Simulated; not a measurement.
# B: the host for defect calculations, part 2 of 2

Aim: the runs on the perfect crystal B that a defect calculation needs first.

Plane-wave PAW DFT, LDA; single point of the defect-free supercell (the session's first sound run).

So far: The structure; Defect free supercell on its symmetric sites.

## Step 3: Defect free supercell relaxed from displaced atoms

This step: plane-wave PAW DFT, LDA; relaxation of the defect-free supercell from random displacements, a test of the host's stability.

Input file pristine.rattled/input.yaml:

```yaml
crystal:
  lattice:
    - [4.8408854939, 2.794886543, 8.26279513]
    - [-4.8408854939, 2.794886543, 8.26279513]
    - [0.0, -5.589773086, 8.26279513]
  atoms:
    - { symbol: B, position: [0.0052354594, 0.327151898, 0.0052354594] }
    - { symbol: B, position: [0.0052354594, 0.0052354594, 0.327151898] }
    - { symbol: B, position: [0.327151898, 0.0052354594, 0.0052354594] }
    - { symbol: B, position: [0.172848102, 0.4947645406, 0.4947645406] }
    - { symbol: B, position: [0.4947645406, 0.172848102, 0.4947645406] }
    - { symbol: B, position: [0.4947645406, 0.4947645406, 0.172848102] }
    - { symbol: B, position: [0.1107398492, 0.314991384, 0.1107398492] }
    - { symbol: B, position: [0.1107398492, 0.1107398492, 0.314991384] }
    - { symbol: B, position: [0.314991384, 0.1107398492, 0.1107398492] }
    - { symbol: B, position: [0.185008616, 0.3892601508, 0.3892601508] }
    - { symbol: B, position: [0.3892601508, 0.185008616, 0.3892601508] }
    - { symbol: B, position: [0.3892601508, 0.3892601508, 0.185008616] }
    - { symbol: B, position: [0.0052354594, 0.327151898, 0.5052354594] }
    - { symbol: B, position: [0.0052354594, 0.0052354594, 0.827151898] }
    - { symbol: B, position: [0.327151898, 0.0052354594, 0.5052354594] }
    - { symbol: B, position: [0.172848102, 0.4947645406, 0.9947645406] }
    - { symbol: B, position: [0.4947645406, 0.172848102, 0.9947645406] }
    - { symbol: B, position: [0.4947645406, 0.4947645406, 0.672848102] }
    - { symbol: B, position: [0.1107398492, 0.314991384, 0.6107398492] }
    - { symbol: B, position: [0.1107398492, 0.1107398492, 0.814991384] }
    - { symbol: B, position: [0.314991384, 0.1107398492, 0.6107398492] }
    - { symbol: B, position: [0.185008616, 0.3892601508, 0.8892601508] }
    - { symbol: B, position: [0.3892601508, 0.185008616, 0.8892601508] }
    - { symbol: B, position: [0.3892601508, 0.3892601508, 0.685008616] }
    - { symbol: B, position: [0.0052354594, 0.827151898, 0.0052354594] }
    - { symbol: B, position: [0.0052354594, 0.5052354594, 0.327151898] }
    - { symbol: B, position: [0.327151898, 0.5052354594, 0.0052354594] }
    - { symbol: B, position: [0.172848102, 0.9947645406, 0.4947645406] }
    - { symbol: B, position: [0.4947645406, 0.672848102, 0.4947645406] }
    - { symbol: B, position: [0.4947645406, 0.9947645406, 0.172848102] }
[... 60 atom lines left out ...]
    - { symbol: B, position: [0.6107398492, 0.814991384, 0.6107398492] }
    - { symbol: B, position: [0.6107398492, 0.6107398492, 0.814991384] }
    - { symbol: B, position: [0.814991384, 0.6107398492, 0.6107398492] }
    - { symbol: B, position: [0.685008616, 0.8892601508, 0.8892601508] }
    - { symbol: B, position: [0.8892601508, 0.685008616, 0.8892601508] }
    - { symbol: B, position: [0.8892601508, 0.8892601508, 0.685008616] }
basis:
  ecutwfc: 420
  xc_grid: 2
hamiltonian:
  xc: lda
kpoints:
  mp_grid: { grid: [1, 1, 1], shift: [0.25, 0.25, 0.25] }
scf:
  occupations: { method: fermi_dirac, width: 0.01 }
  max_iter: 80
output:
  forces: true
relax:
  f_tol: 0.01
  max_steps: 120
  random_displacement: { amplitude: 0.08, seed: 2177 }
```

Run with:

```
> dft run input.yaml --threads 4 --pin off --max-ram 15073MiB --backend cpu --events-out ev --progress --plain --runs-dir out
```

Numbers of over 12 decimals in the logs are rounded to 6 here.

Log:

```text
[... repeated set-up lines and file paths are left out, and long positions are rounded to six places ...]
[...]
Crystal: 96 atoms, lattice volume = 670.760 Å³
Basis set: ecut = 420 eV, 13155 PW (Γ), exchange–correlation on 144×144×144 points (8 copies of the dense FFT grid, shifted against one another)
Bands: 240, of which v1, the nominal top of the filled ones, is band 144 counted from 1 (143 counted from 0)
Symmetry: 1 space group operations
k-points: 1
[...]
SCF iter   1: F=—  HF=-14370.760428 eV  |F-HF|=—  |Δ(HF+E_count)|=         —  Δρ=9.47e-3  dr2=5.08e-1  ethr=1.77e-3  ⟨swp⟩=7.0  Hψ=986  notcnv=0  defer=78
[...]
SCF iter   6: F=-14370.540550 eV  HF=-14370.540550 eV  |F-HF|=7.47e-7  |Δ(HF+E_count)|=   7.99e-6  Δρ=1.20e-5  dr2=1.78e-6  ethr=8.68e-10  ⟨swp⟩=4.0  Hψ=686  notcnv=0
SCF 1 converged in 6 iterations: F = -14370.540550 eV  dr2 = 1.78e-6
[...]
relax step   1: F+E_penalty+E_count = -14370.54054951 eV  Δ(F+E_penalty+E_count) = +0.000e0 eV  max|allowed force component| = 3.556e0 eV/Å  Δτ_max = 0.0000 Å  (6 SCF iters, dr2 threshold 2.50e-6 eV, accepted)
[... the SCF cycles and remarks between the steps are left out from here to the last step ...]
relax step   2: F+E_penalty+E_count = -14375.44449484 eV  Δ(F+E_penalty+E_count) = -4.904e0 eV  max|allowed force component| = 1.821e0 eV/Å  Δτ_max = 0.0647 Å  (5 SCF iters, dr2 threshold 1.00e-4 eV, accepted)
relax step   3: F+E_penalty+E_count = -14377.44834845 eV  Δ(F+E_penalty+E_count) = -2.004e0 eV  max|allowed force component| = 1.882e-1 eV/Å  Δτ_max = 0.0744 Å  (5 SCF iters, dr2 threshold 1.00e-4 eV, accepted)
relax step   4: F+E_penalty+E_count = -14377.47107450 eV  Δ(F+E_penalty+E_count) = -2.273e-2 eV  max|allowed force component| = 2.916e-2 eV/Å  Δτ_max = 0.0181 Å  (5 SCF iters, dr2 threshold 2.21e-6 eV, accepted)
SCF iter   1: F=—  HF=-14377.472245 eV  |F-HF|=—  |Δ(HF+E_count)|=         —  Δρ=4.97e-4  dr2=1.35e-3  ethr=7.20e-6  ⟨swp⟩=2.0  Hψ=435  notcnv=0  defer=89
[...]
SCF iter   5: F=-14377.472064 eV  HF=-14377.472064 eV  |F-HF|=1.09e-8  |Δ(HF+E_count)|=   2.35e-8  Δρ=1.69e-6  dr2=2.24e-8  ethr=3.47e-11  ⟨swp⟩=4.0  Hψ=675  notcnv=0
SCF 5 converged in 5 iterations: F = -14377.472064 eV  dr2 = 2.24e-8
relax step   5: F+E_penalty+E_count = -14377.47206377 eV  Δ(F+E_penalty+E_count) = -9.893e-4 eV  max|allowed force component| = 8.515e-3 eV/Å  Δτ_max = 0.0049 Å  (5 SCF iters, accepted)
SCF converged after 5 iterations
Free energy (F): -14377.472064 eV
[...]
Internal energy: -14377.472064 eV  (E = F + TS)
E sigma→0 (E₀):  -14377.472064 eV
Fermi energy:    9.988067 eV
[...]
--- Forces (eV/Å), atoms counted from 1 ---
  atom   1  B     -0.00462470    -0.00481948     0.00064993
  atom   2  B     -0.00315820    -0.00135443     0.00043653
  atom   3  B     -0.00299134     0.00111108    -0.00070306
  atom   4  B     -0.00243535    -0.00275769    -0.00331090
  atom   5  B     -0.00203879    -0.00171867    -0.00209572
  atom   6  B     -0.00232879    -0.00131049     0.00023891
  atom   7  B     -0.00177255    -0.00814363     0.00275922
  atom   8  B     -0.00544963    -0.00181709     0.00218224
  atom   9  B     -0.00088184    -0.00123005     0.00077688
  atom  10  B     -0.00053780    -0.00572888    -0.00202709
  atom  11  B     -0.00830204    -0.00306062    -0.00129448
  atom  12  B     -0.00449725    -0.00133496    -0.00066454
  atom  13  B      0.00248236    -0.00117765    -0.00006263
  atom  14  B     -0.00069111     0.00166552     0.00011953
  atom  15  B      0.00383486     0.00043727     0.00070435
  atom  16  B      0.00080470    -0.00262696    -0.00051728
  atom  17  B     -0.00167423     0.00386432    -0.00154701
  atom  18  B      0.00271699    -0.00005693    -0.00135161
  atom  19  B      0.00317951    -0.00458601    -0.00059204
  atom  20  B      0.00851550     0.00289782     0.00411252
  atom  21  B      0.00376457     0.00027799     0.00319273
  atom  22  B     -0.00143128     0.00229230    -0.00032618
  atom  23  B     -0.00575552    -0.00207169     0.00022525
  atom  24  B      0.00218367    -0.00068802     0.00238505
  atom  25  B      0.00141455     0.00427337     0.00172682
  atom  26  B      0.00579870     0.00256217    -0.00295015
  atom  27  B      0.00026224     0.00103842     0.00114722
  atom  28  B      0.00158719     0.00444685    -0.00118691
  atom  29  B      0.00296070    -0.00033556    -0.00170010
  atom  30  B      0.00287334     0.00474336     0.00186889
  atom  31  B      0.00003192     0.00014793     0.00171564
  atom  32  B     -0.00165247     0.00222552     0.00067370
  atom  33  B     -0.00191290    -0.00214981    -0.00097123
  atom  34  B      0.00177368     0.00651211    -0.00166258
  atom  35  B      0.00487180     0.00502905    -0.00181178
  atom  36  B     -0.00106780    -0.00008031    -0.00341428
  atom  37  B     -0.00260909     0.00025659    -0.00074060
  atom  38  B      0.00181435     0.00018882    -0.00125196
  atom  39  B      0.00002990     0.00059317     0.00120462
  atom  40  B     -0.00138195     0.00104377    -0.00060444
  atom  41  B      0.00099359    -0.00201253     0.00060873
  atom  42  B     -0.00021027    -0.00435491    -0.00226613
  atom  43  B      0.00204995     0.00455565     0.00323735
  atom  44  B     -0.00001367     0.00173370    -0.00011066
  atom  45  B     -0.00364366     0.00321775     0.00328812
  atom  46  B      0.00403223    -0.00283618     0.00231907
  atom  47  B      0.00069069     0.00228871    -0.00160659
  atom  48  B      0.00328315    -0.00292412    -0.00014654
  atom  49  B      0.00084448     0.00157847    -0.00138970
  atom  50  B      0.00060093     0.00312265     0.00174242
  atom  51  B     -0.00039771    -0.00032110    -0.00018930
  atom  52  B     -0.00049996     0.00375349    -0.00215924
  atom  53  B      0.00254664    -0.00054117    -0.00073192
  atom  54  B     -0.00061738     0.00031744    -0.00183672
  atom  55  B     -0.00350759    -0.00323299     0.00251880
  atom  56  B     -0.00017584     0.00340047     0.00109984
  atom  57  B     -0.00220473     0.00123018    -0.00241246
  atom  58  B      0.00397075    -0.00133132    -0.00271259
  atom  59  B     -0.00300495    -0.00577692     0.00025786
  atom  60  B     -0.00099057    -0.00107694     0.00123387
  atom  61  B     -0.00231472    -0.00047234    -0.00010114
  atom  62  B     -0.00270091    -0.00425442     0.00184538
  atom  63  B     -0.00112888    -0.00469819     0.00076343
  atom  64  B      0.00256544    -0.00166943    -0.00203470
  atom  65  B     -0.00317774    -0.00389724    -0.00137764
  atom  66  B     -0.00538576     0.00050854    -0.00107943
  atom  67  B     -0.00419049    -0.00655316     0.00340890
  atom  68  B      0.00201445    -0.00490547     0.00468478
  atom  69  B     -0.00193273    -0.00150380     0.00214776
  atom  70  B      0.00148953     0.00016792     0.00121428
  atom  71  B     -0.00150925    -0.00035899    -0.00187669
  atom  72  B      0.00368688    -0.00118367     0.00095673
  atom  73  B     -0.00082423    -0.00226234     0.00081026
  atom  74  B     -0.00182918     0.00000785     0.00024995
  atom  75  B     -0.00100680     0.00235518    -0.00071849
  atom  76  B     -0.00336072     0.00072087     0.00090249
  atom  77  B     -0.00511992     0.00094195    -0.00038285
  atom  78  B      0.00316642    -0.00075195     0.00025550
  atom  79  B      0.00152212     0.00202651    -0.00284518
  atom  80  B     -0.00125433     0.00133014    -0.00001719
  atom  81  B     -0.00171612    -0.00099009     0.00176531
  atom  82  B     -0.00280752    -0.00019927    -0.00312020
  atom  83  B     -0.00198625     0.00138702     0.00001616
  atom  84  B     -0.00725918    -0.00123467    -0.00351871
  atom  85  B      0.00196276    -0.00051470     0.00106807
  atom  86  B      0.00389830     0.00005468    -0.00188719
  atom  87  B      0.00109421     0.00263266     0.00186010
  atom  88  B      0.00130928     0.00223293     0.00249790
  atom  89  B      0.00342125     0.00289464    -0.00133982
  atom  90  B      0.00283039     0.00161030    -0.00294718
  atom  91  B      0.00185527     0.00322274     0.00043731
  atom  92  B      0.00664089     0.00273668     0.00178485
  atom  93  B      0.00162951     0.00300933     0.00436968
  atom  94  B      0.00312924     0.00278534     0.00048909
  atom  95  B      0.00485817     0.00523008    -0.00086520
  atom  96  B      0.00498518     0.00024604    -0.00347702
  max |Σ_I F_I| component: 1.70e-5 eV/Å
--- Relaxed structure (5 steps of the walk, 5 accepted, 0 SCFs on fresh bases) ---
  F+E_penalty+E_count = -14377.47206377 eV   max|allowed force component| = 8.515e-3 eV/Å
  atoms:
    - { symbol: B, position: [0.005985, 0.325657, 0.006717] }
    - { symbol: B, position: [0.006012, 0.004599, 0.327750] }
    - { symbol: B, position: [0.326907, 0.004657, 0.006771] }
    - { symbol: B, position: [0.173611, 0.493334, 0.495432] }
    - { symbol: B, position: [0.494635, 0.172362, 0.495378] }
    - { symbol: B, position: [0.494595, 0.493336, 0.174449] }
    - { symbol: B, position: [0.110758, 0.314584, 0.111455] }
    - { symbol: B, position: [0.110797, 0.109340, 0.316663] }
    - { symbol: B, position: [0.315760, 0.109463, 0.111547] }
    - { symbol: B, position: [0.184698, 0.388620, 0.390611] }
    - { symbol: B, position: [0.389884, 0.183442, 0.390603] }
    - { symbol: B, position: [0.389835, 0.388535, 0.185570] }
    - { symbol: B, position: [0.005898, 0.325703, 0.506748] }
    - { symbol: B, position: [0.005817, 0.004718, 0.827803] }
    - { symbol: B, position: [0.326832, 0.004741, 0.506793] }
    - { symbol: B, position: [0.173570, 0.493401, 0.995410] }
    - { symbol: B, position: [0.494546, 0.172349, 0.995478] }
    - { symbol: B, position: [0.494533, 0.493329, 0.674494] }
    - { symbol: B, position: [0.110687, 0.314591, 0.611507] }
    - { symbol: B, position: [0.110581, 0.109508, 0.816664] }
    - { symbol: B, position: [0.315752, 0.109556, 0.611497] }
    - { symbol: B, position: [0.184695, 0.388622, 0.890617] }
    - { symbol: B, position: [0.389837, 0.183426, 0.890649] }
    - { symbol: B, position: [0.389815, 0.388505, 0.685563] }
    - { symbol: B, position: [0.005855, 0.825666, 0.006820] }
    - { symbol: B, position: [0.005852, 0.504749, 0.327775] }
    - { symbol: B, position: [0.326857, 0.504690, 0.006818] }
    - { symbol: B, position: [0.173529, 0.993313, 0.495550] }
    - { symbol: B, position: [0.494482, 0.672386, 0.495507] }
    - { symbol: B, position: [0.494493, 0.993338, 0.174511] }
    - { symbol: B, position: [0.110708, 0.814555, 0.111520] }
    - { symbol: B, position: [0.110664, 0.609476, 0.316678] }
    - { symbol: B, position: [0.315800, 0.609444, 0.111580] }
    - { symbol: B, position: [0.184668, 0.888460, 0.390835] }
    - { symbol: B, position: [0.389690, 0.683490, 0.390753] }
    - { symbol: B, position: [0.389782, 0.888570, 0.185568] }
    - { symbol: B, position: [0.005878, 0.825636, 0.506857] }
    - { symbol: B, position: [0.005872, 0.504730, 0.827766] }
    - { symbol: B, position: [0.326892, 0.504647, 0.506805] }
    - { symbol: B, position: [0.173606, 0.993331, 0.995406] }
    - { symbol: B, position: [0.494549, 0.672384, 0.995433] }
    - { symbol: B, position: [0.494560, 0.993398, 0.674427] }
    - { symbol: B, position: [0.110534, 0.814561, 0.611712] }
    - { symbol: B, position: [0.110606, 0.609526, 0.816676] }
    - { symbol: B, position: [0.315766, 0.609369, 0.611629] }
    - { symbol: B, position: [0.184639, 0.888616, 0.890614] }
    - { symbol: B, position: [0.389729, 0.683486, 0.890711] }
    - { symbol: B, position: [0.389706, 0.888680, 0.685558] }
    - { symbol: B, position: [0.505889, 0.325671, 0.006793] }
    - { symbol: B, position: [0.505890, 0.004642, 0.327796] }
    - { symbol: B, position: [0.826842, 0.004683, 0.006852] }
    - { symbol: B, position: [0.673541, 0.493370, 0.495478] }
    - { symbol: B, position: [0.994574, 0.172401, 0.495385] }
    - { symbol: B, position: [0.994579, 0.493322, 0.174478] }
    - { symbol: B, position: [0.610724, 0.314562, 0.111503] }
    - { symbol: B, position: [0.610731, 0.109373, 0.316668] }
    - { symbol: B, position: [0.815799, 0.109443, 0.111613] }
    - { symbol: B, position: [0.684665, 0.388664, 0.390629] }
    - { symbol: B, position: [0.889916, 0.183462, 0.390523] }
    - { symbol: B, position: [0.889852, 0.388494, 0.185566] }
    - { symbol: B, position: [0.505963, 0.325657, 0.506734] }
    - { symbol: B, position: [0.505945, 0.004671, 0.827732] }
    - { symbol: B, position: [0.826917, 0.004723, 0.506691] }
    - { symbol: B, position: [0.673580, 0.493378, 0.995410] }
    - { symbol: B, position: [0.994606, 0.172361, 0.995417] }
    - { symbol: B, position: [0.994591, 0.493300, 0.674479] }
    - { symbol: B, position: [0.610738, 0.314550, 0.611490] }
    - { symbol: B, position: [0.610682, 0.109456, 0.816647] }
    - { symbol: B, position: [0.815770, 0.109553, 0.611435] }
    - { symbol: B, position: [0.684651, 0.388615, 0.890635] }
    - { symbol: B, position: [0.889742, 0.183480, 0.890719] }
    - { symbol: B, position: [0.889772, 0.388579, 0.685558] }
    - { symbol: B, position: [0.505927, 0.825657, 0.006774] }
    - { symbol: B, position: [0.505891, 0.504721, 0.327756] }
    - { symbol: B, position: [0.826886, 0.504636, 0.006826] }
    - { symbol: B, position: [0.673615, 0.993288, 0.495445] }
    - { symbol: B, position: [0.994573, 0.672328, 0.495486] }
    - { symbol: B, position: [0.994606, 0.993333, 0.174447] }
    - { symbol: B, position: [0.610653, 0.814565, 0.111604] }
    - { symbol: B, position: [0.610611, 0.609521, 0.316694] }
    - { symbol: B, position: [0.815777, 0.609383, 0.111624] }
    - { symbol: B, position: [0.684691, 0.888492, 0.390732] }
    - { symbol: B, position: [0.889769, 0.683473, 0.390708] }
    - { symbol: B, position: [0.889854, 0.888535, 0.185582] }
    - { symbol: B, position: [0.505829, 0.825681, 0.506842] }
    - { symbol: B, position: [0.505843, 0.504730, 0.827779] }
    - { symbol: B, position: [0.826844, 0.504697, 0.506812] }
    - { symbol: B, position: [0.673547, 0.993330, 0.995495] }
    - { symbol: B, position: [0.994485, 0.672379, 0.995501] }
    - { symbol: B, position: [0.994442, 0.993441, 0.674494] }
    - { symbol: B, position: [0.610596, 0.814569, 0.611629] }
    - { symbol: B, position: [0.610595, 0.609523, 0.816662] }
    - { symbol: B, position: [0.815758, 0.609438, 0.611592] }
    - { symbol: B, position: [0.684676, 0.888562, 0.890698] }
    - { symbol: B, position: [0.889687, 0.683471, 0.890763] }
    - { symbol: B, position: [0.889666, 0.888695, 0.685575] }
```

Elapsed: 29 s, on 4 threads of Arm Neoverse V1, shared host; peak memory 1.1 GiB; 1.8 min of CPU time.

Step by step:

| step | energy less that of the first step (eV) | largest force component (eV/Å) |
| --- | --- | --- |
| 1 | 0.0000 | 3.5557 |
| 2 | -4.9039 | 1.8208 |
| 3 | -6.9078 | 0.1882 |
| 4 | -6.9305 | 0.0292 |
| 5 | -6.9315 | 0.0085 |

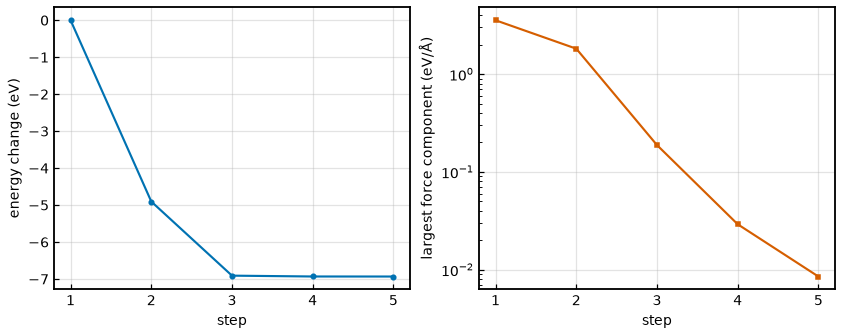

Energy and largest force along the relaxation.

The relaxation ends 72 meV an atom lower than the displaced start, with a largest force component of 0.0085 eV/Å.

## Step 4: What came out

| Property | Result |
| --- | --- |
| symmetric supercell less the displaced and relaxed one | 0.053 eV |

**Reading.** The energy fell by 6.932 eV from the randomly displaced start; against the sites as typed, B30 ends farthest off, by 0.01 Å, once the mean shift is taken out. The displaced cell ends lower than the symmetric single point but keeps its space group (within 0.06 Å): the coarse k-points move the atoms along free coordinates. At these k-points the unrelaxed cell is no safe reference for defect energies. All at zero temperature.

[Logs are printed without paths, hosts, clocks, repeated set-up lines and the standing remarks that a program may print on its own settings, such as how far it seeks lower states.]

[Hosts, paths, dates, database ids (printed as entryN), source tags and the programs' standing remarks are cut or masked in the printed files.]

[Runs of the host that timed out are not shown.]

[For some hosts the program warned that the k-mesh of the response run may be too coarse for force constants and the static dielectric constant; such warnings are not always shown.]
